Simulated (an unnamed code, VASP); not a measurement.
# Cross-check of MnSb2S4 between VASP and the unnamed code, part 2 of 3

One calculation is typed for both programs; each brings its own data sets and cutoff. How far apart do they land?

VASP 6.6.1 and the unnamed code.

So far: Starting point; VASP: single point, PBEsol.

### Step 3. The unnamed code: single point, PBEsol

Level of this step: the unnamed code beside VASP: Kohn-Sham DFT, plane waves, PBEsol (unnamed code).

The unnamed code runs on its default PAW (the set named soft_2) files.

The same cell, functional, mesh and smearing now go to the unnamed code, which takes its cutoff from its data sets.

input.yaml

```yaml
crystal:
  lattice:
    - [6.621774949, 0.0, 0.0]
    - [5.514473999, 3.665853243, 0.0]
    - [0.0, 0.0, 19.7322894801]
  atoms:
    - { symbol: S, position: [0.830446464, 0.830446464, 0.619912327] }
    - { symbol: S, position: [0.121348648, 0.121348648, 0.528379824] }
    - { symbol: S, position: [0.387043491, 0.387043491, 0.471620176] }
    - { symbol: S, position: [0.677945676, 0.677945676, 0.380087673] }
    - { symbol: Sb, position: [0.46158529, 0.46158529, 0.589338428] }
    - { symbol: Sb, position: [0.04680685, 0.04680685, 0.410661572] }
    - { symbol: Mn, position: [0.75419607, 0.75419607, 0.5], spin: 4.0 }
hamiltonian:
  xc: pbesol
  pseudopotentials: { kind: paw }
magnetization:
  spin_polarized: true
kpoints:
  mp_grid: { grid: [7, 7, 1] }
scf:
  occupations: { method: gaussian, width: 0.05 }
  n_extra_bands: 9
efield:
  axis: 3
  dipole_correction: true
  ramp_width: 0.04
output:
  forces: true
  eigenvalues: true
```

Started as:

```console
$ dft run input.yaml --threads 4 --pin off --max-ram 9216MiB --backend cpu --events-out ev --progress --plain --runs-dir out
```

Numbers of over 12 decimals in the logs are rounded to 6 here.

The program printed:

```text
scf.n_extra_bands = 9 over 35 filled bands (N_el = 69.0): the run solves 44 bands
Engine: dft, aarch64-unknown-linux-gnu
Pseudopotentials: kind: paw
Pseudopotential: S, paw, valence charge 6, recommended cutoff 420 eV (normal), S.paw
Pseudopotential: Sb, paw, valence charge 15, recommended cutoff 420 eV (normal), Sb.paw
Pseudopotential: Mn, paw, valence charge 15, recommended cutoff 420 eV (normal), Mn.paw
Functional definition: PBEsol
  exchange = pbesol_x
  correlation = pbesol_c
Crystal: 7 atoms, lattice volume = 478.991 Å³
Basis set: ecut = 420 eV, 9367 PW (Γ), exchange–correlation on 90×90×270 points (8 copies of the dense FFT grid, shifted against one another)
Bands: 44, of which v1, the nominal top of the filled ones, is band 35 counted from 1 (34 counted from 0)
Symmetry: 2 space group operations
k-points: 16 of 49 (time reversal used)
Non-local potential: S, projectors of the file, l = 0: 2, l = 1: 2, l = 2: 2
Non-local potential: Sb, projectors of the file, l = 0: 2, l = 1: 2, l = 2: 2, l = 3: 2
Non-local potential: Mn, projectors of the file, l = 0: 3, l = 1: 2, l = 2: 3, l = 3: 1
PAW form: soft (Blöchl's): semilocal exchange-correlation on the pseudo side does not see the compensation charge
PAW frozen core: S, regenerated for the run's functional, and the local potential with it (the file was generated under x = pbe(κ = 0.804, μ = 0.219515), c = pbe(β = 0.066725))
PAW frozen core: Sb, regenerated for the run's functional, and the local potential with it (the file was generated under x = pbe(κ = 0.804, μ = 0.219515), c = pbe(β = 0.066725))
PAW frozen core: Mn, regenerated for the run's functional, and the local potential with it (the file was generated under x = pbe(κ = 0.804, μ = 0.219515), c = pbe(β = 0.066725))
PAW one-centre angular grid: S, 110 points (default); XC on 64 Gauss nodes
PAW one-centre angular grid: Sb, 590 points (default); XC on 64 Gauss nodes
PAW one-centre angular grid: Mn, 590 points (default); XC on 64 Gauss nodes
Initial density: superposition of atomic densities (neutral atoms: chi_scale 0, normalization atom)
Starting moments: Σ|m| = 4 μB on 1 of 7 sites
Initial wavefunctions: pseudopotential atomic-orbital guess
Functional: x = pbesol(κ = 0.804, μ = 0.123457), c = pbesol(β = 0.046)
SCF iter   1: F=—  HF=-20227.509156 eV  |F-HF|=—  |Δ(HF+E_count)|=         —  Δρ=1.98e-2 (↑1.98e-2 ↓1.49e-2)  dr2=5.75e0  dr2_m=7.67e-1  M=5.000 μB ∫|m|=5.001 μB  β_m=1.00  ethr=3.10e-3  p=0.000 e·Å  D=7.38e-14 V/Å  ΔV_dip=-0.00 eV  dr2_dipole=8.82e-11  V_vac-E_F(+/−)=5.25/5.25 eV  ⟨swp⟩=11.7  Hψ=7125  notcnv=0
Mixer restart at iter 1: flushing history
efield: sawtooth ramp at fractional position 0.9800 (placed from the atoms, in the widest stretch of the axis that holds none; the zero of the levels goes with the place), width 0.0400; the density the first Hamiltonian is built on has a dipole p = 0.000 e·Å; the dipole correction subtracts the counter field D = 7.38e-14 V/Å, which shifts the + side's vacuum level by -0.00 eV against the − side's; the planar-averaged density in the ramp window peaks in size at 3.2e-8 e/Å³
preconditioner: auto → Resta (q_TF=auto, 1.975 Å⁻¹)  ε∞=2.7  [insulator: Δε(μ)=1.034 eV  Ē_g=8.378 eV  σ=0.050 eV  W_gap=1.00  n_scr=62 (ndim 8)  ℏωp=10.9 eV  f_vac=0.612  D(μ)=0.00/eV (n_scr^D=0)  ε∞_Penn≈2.7  vacuum switching on, ρ_ref=5.1e-3 e/Å³]
spin=Collinear: Resta preconditioning applied to the charge; magnetization (m = ρ↑ − ρ↓) channel mixes plain (no charge-response kernel on spin).
SCF iter   2: F=—  HF=-20226.448884 eV  |F-HF|=—  |Δ(HF+E_count)|=    1.06e0  Δρ=6.67e-3 (↑6.06e-3 ↓6.67e-3)  dr2=1.19e0  dr2_m=6.03e-3  M=5.000 μB ∫|m|=5.006 μB  β_m=1.00  ethr=3.10e-3  p=-0.000 e·Å  D=-3.73e-6 V/Å  ΔV_dip=0.00 eV  dr2_dipole=2.02e-11  V_vac-E_F(+/−)=4.79/4.79 eV  ⟨swp⟩=3.0  Hψ=2442  notcnv=0  defer=90  κ⁻¹=1.0e0(r=1)
SCF iter   3: F=—  HF=-20226.399013 eV  |F-HF|=—  |Δ(HF+E_count)|=   4.99e-2  Δρ=3.47e-3 (↑3.41e-3 ↓3.47e-3)  dr2=1.91e-1  dr2_m=1.44e-4  M=5.000 μB ∫|m|=5.011 μB  β_m=0.30  ethr=1.73e-3  p=-0.000 e·Å  D=-4.31e-6 V/Å  ΔV_dip=0.00 eV  dr2_dipole=9.35e-14  V_vac-E_F(+/−)=4.55/4.55 eV  ⟨swp⟩=2.9  Hψ=2201  notcnv=0  defer=90
density mixer auto → msr1: gapped (density of states about μ 0.20 of a free-electron gas's, 62 screened modes)
SCF iter   4: F=—  HF=-20226.447062 eV  |F-HF|=—  |Δ(HF+E_count)|=   4.80e-2  Δρ=2.27e-3 (↑2.27e-3 ↓1.95e-3)  dr2=5.62e-2  dr2_m=3.42e-3  M=5.000 μB ∫|m|=5.013 μB  β_m=0.52  ethr=2.77e-4  p=-0.000 e·Å  D=-4.69e-6 V/Å  ΔV_dip=0.00 eV  dr2_dipole=3.67e-10  V_vac-E_F(+/−)=4.44/4.44 eV  ⟨swp⟩=2.6  Hψ=2318  notcnv=0  defer=76
SCF iter   5: F=—  HF=-20226.467141 eV  |F-HF|=—  |Δ(HF+E_count)|=   2.01e-2  Δρ=5.49e-4 (↑5.49e-4 ↓3.33e-4)  dr2=2.60e-3  dr2_m=2.09e-4  M=5.000 μB ∫|m|=5.014 μB  β_m=0.55  ethr=8.15e-5  p=0.000 e·Å  D=4.14e-6 V/Å  ΔV_dip=-0.00 eV  dr2_dipole=1.63e-9  V_vac-E_F(+/−)=4.33/4.33 eV  ⟨swp⟩=2.6  Hψ=2423  notcnv=0  defer=76
SCF iter   6: F=—  HF=-20226.467239 eV  |F-HF|=—  |Δ(HF+E_count)|=   9.84e-5  Δρ=3.07e-4 (↑3.07e-4 ↓1.74e-4)  dr2=1.12e-3  dr2_m=8.89e-5  M=5.000 μB ∫|m|=5.013 μB  β_m=0.57  ethr=3.77e-6  p=-0.000 e·Å  D=-3.19e-6 V/Å  ΔV_dip=0.00 eV  dr2_dipole=1.45e-9  V_vac-E_F(+/−)=4.33/4.33 eV  ⟨swp⟩=2.0  Hψ=2669  notcnv=0  defer=76
SCF iter   7: F=—  HF=-20226.467515 eV  |F-HF|=—  |Δ(HF+E_count)|=   2.76e-4  Δρ=8.81e-5 (↑7.48e-5 ↓8.81e-5)  dr2=1.66e-4  dr2_m=2.51e-6  M=5.000 μB ∫|m|=5.013 μB  β_m=0.62  ethr=1.62e-6  p=0.000 e·Å  D=2.86e-6 V/Å  ΔV_dip=-0.00 eV  dr2_dipole=1.55e-9  V_vac-E_F(+/−)=4.31/4.31 eV  ⟨swp⟩=2.2  Hψ=2249  notcnv=0  defer=76
SCF iter   8: F=—  HF=-20226.467619 eV  |F-HF|=—  |Δ(HF+E_count)|=   1.04e-4  Δρ=3.45e-5 (↑3.45e-5 ↓3.11e-5)  dr2=3.29e-5  dr2_m=1.93e-7  M=5.000 μB ∫|m|=5.013 μB  β_m=0.63  ethr=2.40e-7  p=-0.000 e·Å  D=-6.19e-6 V/Å  ΔV_dip=0.00 eV  dr2_dipole=5.17e-9  V_vac-E_F(+/−)=4.30/4.30 eV  ⟨swp⟩=2.0  Hψ=1870  notcnv=0  defer=76
SCF iter   9: F=—  HF=-20226.467636 eV  |F-HF|=—  |Δ(HF+E_count)|=   1.71e-5  Δρ=1.14e-5 (↑1.00e-5 ↓1.14e-5)  dr2=4.08e-6  dr2_m=9.55e-8  M=5.000 μB ∫|m|=5.013 μB  β_m=0.65  ethr=4.77e-8  p=0.000 e·Å  D=7.92e-6 V/Å  ΔV_dip=-0.00 eV  dr2_dipole=9.04e-9  V_vac-E_F(+/−)=4.29/4.29 eV  ⟨swp⟩=2.0  Hψ=1892  notcnv=0  defer=76
SCF iter  10: F=—  HF=-20226.467639 eV  |F-HF|=—  |Δ(HF+E_count)|=   2.41e-6  Δρ=4.01e-6 (↑3.67e-6 ↓4.01e-6)  dr2=3.48e-7  dr2_m=2.06e-8  M=5.000 μB ∫|m|=5.013 μB  β_m=0.75  ethr=5.92e-9  p=-0.000 e·Å  D=-1.06e-5 V/Å  ΔV_dip=0.00 eV  dr2_dipole=1.55e-8  V_vac-E_F(+/−)=4.29/4.29 eV  ⟨swp⟩=2.0  Hψ=1978  notcnv=0  defer=76
SCF iter  11: F=—  HF=-20226.467639 eV  |F-HF|=—  |Δ(HF+E_count)|=   4.92e-7  Δρ=2.48e-6 (↑2.48e-6 ↓1.68e-6)  dr2=3.75e-7  dr2_m=2.13e-9  M=5.000 μB ∫|m|=5.013 μB  β_m=0.75  ethr=5.05e-10  p=0.000 e·Å  D=2.90e-5 V/Å  ΔV_dip=-0.00 eV  dr2_dipole=1.18e-7  V_vac-E_F(+/−)=4.29/4.29 eV  ⟨swp⟩=2.0  Hψ=1971  notcnv=0  defer=76
SCF iter  12: F=-20226.467639 eV  HF=-20226.467639 eV  |F-HF|=4.79e-8  |Δ(HF+E_count)|=   2.09e-8  Δρ=1.43e-6 (↑1.43e-6 ↓9.64e-7)  dr2=4.96e-8  dr2_m=3.91e-10  M=5.000 μB ∫|m|=5.013 μB  ethr=1.45e-10  p=-0.000 e·Å  D=-8.61e-6 V/Å  ΔV_dip=0.00 eV  dr2_dipole=1.04e-8  V_vac-E_F(+/−)=4.29/4.29 eV  ⟨swp⟩=14.4  Hψ=6459  notcnv=0
SCF 1 converged in 12 iterations: F = -20226.467639 eV  dr2 = 4.96e-8
  greatest PAW one-centre occupation: 1.003 electrons in one spin orbital (limit 2), on the Mn atom at site 6 (counted from 0), in its partial waves of l = 1
SCF converged after 12 iterations
Magnetization: 5.0000 μB (37.0000 up, 32.0000 down)
Absolute magnetization: 5.0131 μB (∫|ρ↑−ρ↓|, with the PAW one-centre terms)
Spin contamination: 0.0161 ħ² per cell (⟨S²⟩ above its minimum at these occupations)
Per-site moments (μB) at R_I (Å): [(0.040850, 1.054349), (0.051909, 1.034439), (0.051907, 1.034439), (0.040850, 1.054349), (0.028958, 1.034439), (0.028959, 1.034439), (4.180631, 1.054349)]
Free energy (F): -20226.467639 eV
Harris-Foulkes:  -20226.467639 eV  (|F-HF|=4.79e-8)
Internal energy: -20226.467639 eV  (E = F + TS)
E sigma→0 (E₀):  -20226.467639 eV
Fermi energy:    -0.017377 eV
Dipole field:    D = 0.000080 V/Å  (p = 0.000212 e·Å, saw-weighted, corrected)
Work function:   Φ+ = 4.2881 eV   Φ− = 4.2898 eV
Levels:          The Fermi level and band energies are counted from a zero that moves with the ramp; work functions are not
--- Per-component energies (eV) ---
  E_band       = -1293.839565
  E_kinetic    = 1133.379021
  E_local      = -36710.075032  (includes V_loc(G=0)·N_el)
  E_nonlocal   = 1095.811542
  E_hartree    = 17588.930435
  E_xc         = -766.172263
  E_vxc        = -679.328828  (∫ρ·V_xc dr)
  E_paw        = -12610.695664  (= ΣΔE_a)
  E_vpaw       = -1311.473811  (= ΣTr[D̂ρ^β])
  E_aug_tail   = -0.000007  (compensation charges beyond the density's cutoff)
  E_efield     = 0.000000  (sawtooth field / dipole correction)
  E_vefield    = 0.000000  (∫n·V_field dr)
  E_ewald      = 10041.273168
  E_core_change = 1.081162  (= ΣΔE_core)
  E_smearing   = -0.000000  (= −TS)
  E_closure    = 0.000000  (closes the sum)
  Σ components = -20226.467639   (vs F -20226.467639, Δ=0.00e0)
--- Forces (eV/Å), atoms counted from 1 ---
  atom   1  S      0.22472518     0.06788008    -0.40749447
  atom   2  S     -0.13581501    -0.04102403    -0.36751428
  atom   3  S      0.13583985     0.04103154     0.36733786
  atom   4  S     -0.22470316    -0.06787343     0.40742823
  atom   5  Sb    -0.47330670    -0.14296616    -0.22835720
  atom   6  Sb     0.47324660     0.14294801     0.22850245
  atom   7  Mn     0.00000751     0.00000227     0.00004835
  max |Σ_I F_I| component: 4.91e-5 eV/Å
--- Band table (eV; the first three rows and the last of 32) ---
  k-point 0 ↑: bands = [... 31 lower, -2.4545, -2.4119, -1.9556, -1.3571, -1.1405, -1.0997, 0.5503, 0.9773, ... 5 higher]
  k-point 1 ↑: bands = [... 31 lower, -2.4907, -2.3479, -1.7512, -1.4448, -0.9614, -0.6264, 0.8757, 1.5540, ... 5 higher]
  k-point 2 ↑: bands = [... 31 lower, -2.5840, -2.2678, -2.0133, -1.8513, -0.8107, -0.5246, 0.9155, 1.6905, ... 5 higher]
  k-point 15 ↓: bands = [... 31 lower, -1.4144, 0.6918, 0.8149, 0.9175, 1.0297, 1.4503, 1.5301, 1.7812, ... 5 higher]
```

Elapsed: 25 s, on 4 threads of Arm Neoverse V2, shared host; peak memory 1.2 GiB.

In the SCF lines HF is the Harris–Foulkes energy and dr2 the Hartree energy of the density residual, in eV; the loop may stop once dr2 is under the threshold and the program's other checks hold. Hψ counts applications of the Hamiltonian.

### Step 4. Differences

Known differences besides the PAW data sets themselves: the data sets hold 69 valence electrons in the unnamed code (default PAW (the set named soft_2) files) and 41 in VASP; the cutoff is 420 eV in the unnamed code and 350 eV in VASP (PREC = Normal); the unnamed code makes its cores anew for this functional, VASP keeps those of its PBE data sets; VASP leaves aspherical gradient terms in its spheres out (LASPH is not set), the unnamed code keeps them; site moments are counted in spheres of each program's own size. Total energies have different zeros and are not compared.

Compared:

| quantity | unnamed code | VASP | difference |
| --- | --- | --- | --- |
| gap on the k mesh (eV) | 0.787 | 0.790 | -0.003 |
| total moment (μB) | 5.00 | 5.00 | 0.00 |
| moment on Mn7 (μB) | 4.18 | 4.23 | -0.05 |
| moment on S2 (μB) | 0.05 | 0.04 | +0.01 |
| moment on S3 (μB) | 0.05 | 0.04 | +0.01 |

Forces (eV/Å; atoms numbered as in POSCAR):

| atom | unnamed code x, y, z | VASP x, y, z |
| --- | --- | --- |
| S1 | 0.225, 0.068, -0.407 | 0.212, 0.064, -0.395 |
| S2 | -0.136, -0.041, -0.368 | -0.135, -0.041, -0.347 |
| S3 | 0.136, 0.041, 0.367 | 0.135, 0.041, 0.347 |
| S4 | -0.225, -0.068, 0.407 | -0.212, -0.064, 0.395 |
| Sb5 | -0.473, -0.143, -0.228 | -0.452, -0.136, -0.219 |
| Sb6 | 0.473, 0.143, 0.229 | 0.452, 0.136, 0.219 |
| Mn7 | 0.000, 0.000, 0.000 | 0.000, 0.000, 0.000 |

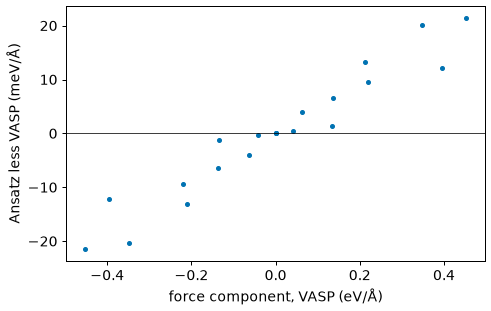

Difference of the force components against their size.

The forces differ by 11 meV/Å r.m.s., which is 4.7 % of the r.m.s. force of 0.24 eV/Å (both taken over all components).

### Step 5. The unnamed code: single point, LDA

With cell and atoms fixed, the geometry can't cause a difference; cores, projectors, grids and the points listed under the comparison can.

Edit input.yaml of step 3 so:

```diff
@@ -14,3 +14,3 @@
 hamiltonian:
-  xc: pbesol
+  xc: lda
   pseudopotentials: { kind: paw }
```

The program printed:

```text
[...]
Crystal: 7 atoms, lattice volume = 478.991 Å³
Basis set: ecut = 420 eV, 9367 PW (Γ)
Bands: 44, of which v1, the nominal top of the filled ones, is band 35 counted from 1 (34 counted from 0)
Symmetry: 2 space group operations
k-points: 16 of 49 (time reversal used)
[...]
k-point 1 ↑: bands = [... 31 lower, -2.5931, -2.5040, -1.9098, -1.6182, -1.1108, -0.7783, 0.6368, 1.3337, ... 5 higher]
  k-point 2 ↑: bands = [... 31 lower, -2.6921, -2.4177, -2.1639, -2.0080, -0.9541, -0.6699, 0.6708, 1.4696, ... 5 higher]
  k-point 15 ↓: bands = [... 31 lower, -1.5991, 0.3845, 0.4375, 0.6261, 0.6554, 1.1132, 1.2616, 1.5101, ... 5 higher]
[key lines of the parts left out:]
SCF converged after 16 iterations
Magnetization: 5.0000 μB (37.0000 up, 32.0000 down)
Free energy (F): -19992.196442 eV
Fermi energy:    -0.241628 eV
Dipole field:    D = -0.000001 V/Å  (p = -0.000004 e·Å, saw-weighted, corrected)
Work function:   Φ+ = 4.5176 eV   Φ− = 4.5176 eV
```

It took 35 s on 4 threads; peak memory 1.1 GiB.

### Step 6. VASP: single point, LDA

The same cell, functional (in two slightly different forms), mesh and smearing now go to VASP, with its own data sets and cutoff.

INCAR

```
SYSTEM = MnSb2S4
PREC = Normal
ENCUT = 350
EDIFF = 1E-06
NELM = 120
ISMEAR = 0
SIGMA = 0.05
LREAL = .FALSE.
ALGO = Normal
GGA = CA
NBANDS = 31
ISPIN = 2
MAGMOM = 0 0 0 0 0 0 4
LMAXMIX = 4
LORBIT = 11
LWAVE = .FALSE.
LCHARG = .FALSE.
KPAR = 4
IDIPOL = 3
LDIPOL = .TRUE.
DIPOL = 0.5 0.5 0.5
LVHAR = .TRUE.
LVACPOTAV = .TRUE.
```

POSCAR

```
MnSb2S4
1.0
    6.6217749490      0.0000000000      0.0000000000
    5.5144739990      3.6658532430      0.0000000000
    0.0000000000      0.0000000000     19.7322894801
S Sb Mn
4 2 1
Direct
    0.8304464640      0.8304464640      0.6199123270
    0.1213486480      0.1213486480      0.5283798240
    0.3870434910      0.3870434910      0.4716201760
    0.6779456760      0.6779456760      0.3800876730
    0.4615852900      0.4615852900      0.5893384280
    0.0468068500      0.0468068500      0.4106615720
    0.7541960700      0.7541960700      0.5000000000
```

KPOINTS

```
Automatic mesh
0
Gamma
7 7 1
0 0 0
```

The projector-augmented-wave data sets are S, Sb and Mn (PBE family, release 64).

Started as:

```console
$ mpirun -np 4 vasp_std
```

The program printed:

```text
[banner, memory and clock lines left out]
running    4 mpi-ranks, on    1 nodes
[...]
[... a notice as in an earlier step ...]

 LDA part: xc-table for (Slater(with rela. corr.)+CA(PZ))
 , standard interpolation
 POSCAR, INCAR and KPOINTS ok, starting setup
[...]
entering main loop
       N       E                     dE             d eps       ncg     rms          rms(c)
DAV:   1     0.272994999814E+03    0.27299E+03   -0.10645E+04  1984   0.711E+02
DAV:   2     0.561074143026E+01   -0.26738E+03   -0.25338E+03  2650   0.200E+02
DAV:   3    -0.390278422558E+02   -0.44639E+02   -0.43269E+02  2546   0.810E+01
DAV:   4    -0.418658307235E+02   -0.28380E+01   -0.28018E+01  2901   0.323E+01
[...]
DAV:  28    -0.395943185919E+02   -0.22747E-05   -0.35362E-08  1632   0.220E-03    0.382E-04
DAV:  29    -0.395943206198E+02   -0.20279E-05   -0.48989E-08  1671   0.114E-03    0.339E-04
DAV:  30    -0.395943210556E+02   -0.43578E-06   -0.10036E-08  1650   0.888E-04
 [... a notice as in an earlier step ...]

   1 F= -.39594321E+02 E0= -.39594321E+02  d E =-.143235E-12  mag=     5.0000
```

From OUTCAR (step 6):

```text
  Total       -5.0491571     -5.0393683     -4.2877877     -0.0032536     -0.2112535     -0.6993800
  in kB      -16.8889440    -16.8562016    -14.3422367     -0.0108831     -0.7066225     -2.3393588
  external PRESSURE =     -16.0291274 kB  Pullay stress =       0.0000000 kB

 POSITION                                       TOTAL-FORCE (eV/Angst)
 -----------------------------------------------------------------------------------
     10.07851      3.04429     12.23229         0.220899      0.066724     -0.595643
      1.47272      0.44485     10.42614        -0.025166     -0.007602     -0.411349
      4.69726      1.41884      9.30615         0.025166      0.007602      0.411349
      8.22772      2.48525      7.50000        -0.220899     -0.066724      0.595643
      5.60191      1.69210     11.62900        -0.488313     -0.147499     -0.270529
      0.56806      0.17159      8.10329         0.488313      0.147499      0.270529
      9.15311      2.76477      9.86614        -0.000000      0.000000      0.000000
 -----------------------------------------------------------------------------------
    total drift:                                0.000026      0.000008      0.000018

  FREE ENERGIE OF THE ION-ELECTRON SYSTEM (eV)
  ---------------------------------------------------
  free  energy   TOTEN  =       -39.5943210556 eV

  energy  without entropy=      -39.5943210556  energy(sigma->0) =      -39.59432106

 magnetization (x)
# of ion       s       p       d       tot
------------------------------------------
    1        0.004   0.034   0.000   0.038
    2        0.011   0.038   0.000   0.049
    3        0.011   0.038   0.000   0.049
    4        0.004   0.034   0.000   0.038
    5        0.003   0.036   0.003   0.041
    6        0.003   0.036   0.003   0.041
    7        0.028   0.024   4.114   4.166
--------------------------------------------------
tot          0.064   0.239   4.119   4.422

[... 2 parts as in an earlier step ...]

[... 1 further part left out ...]
[key lines of the parts left out:]
E-fermi :  -1.1504
```

### Step 7. Differences

What differs besides the data sets and the points named for the pairs above, as far as they apply: the two LDA forms differ slightly. Total energies have different zeros and are not compared.

Compared:

| quantity | unnamed code | VASP | difference |
| --- | --- | --- | --- |
| gap on the k mesh (eV) | 0.638 | 0.564 | +0.074 |
| total moment (μB) | 5.00 | 5.00 | 0.00 |
| moment on Mn7 (μB) | 4.14 | 4.17 | -0.03 |
| moment on S2 (μB) | 0.06 | 0.05 | +0.01 |
| moment on S3 (μB) | 0.06 | 0.05 | +0.01 |

Forces (eV/Å; atoms numbered as in POSCAR):

| atom | unnamed code x, y, z | VASP x, y, z |
| --- | --- | --- |
| S1 | 0.273, 0.083, -0.618 | 0.221, 0.067, -0.596 |
| S2 | -0.052, -0.016, -0.460 | -0.025, -0.008, -0.411 |
| S3 | 0.052, 0.016, 0.460 | 0.025, 0.008, 0.411 |
| S4 | -0.273, -0.083, 0.618 | -0.221, -0.067, 0.596 |
| Sb5 | -0.554, -0.167, -0.321 | -0.488, -0.147, -0.271 |
| Sb6 | 0.554, 0.167, 0.321 | 0.488, 0.147, 0.271 |
| Mn7 | 0.000, 0.000, 0.000 | 0.000, 0.000, 0.000 |

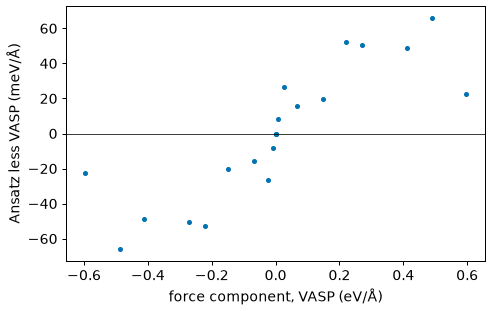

Difference of the force components against their size.

The forces differ by 36 meV/Å r.m.s., which is 12.4 % of the r.m.s. force of 0.29 eV/Å (both taken over all components).

### Step 8. What moves the difference

The difference is large enough to ask for its cause, so further runs change the set-up of one program at a time, as the table lists.

| run | r.m.s. force difference (% of the r.m.s. force) |
| --- | --- |
| as above | 12 |
| cores kept as stored, as VASP does, whose cores stay as stored | 11 |
| unnamed code's larger PAW set (cutoff 780 eV) | 12 |

Wall times of the further runs, in the table's order: the unnamed code 34 s and the unnamed code 97 s, on 4 threads of Arm Neoverse V2, shared host.

(Continued in part 3 of 3.)

[Lines on the potential files, build, host, timing and source positions are cut from VASP's logs without a mark.]

[Logs are printed without paths, hosts, clocks, repeated set-up lines and the standing remarks that a program may print on its own settings, such as how far it seeks lower states.]

[Hosts, paths, dates, database ids (printed as entryN), source tags and the programs' standing remarks are cut or masked in the printed files.]
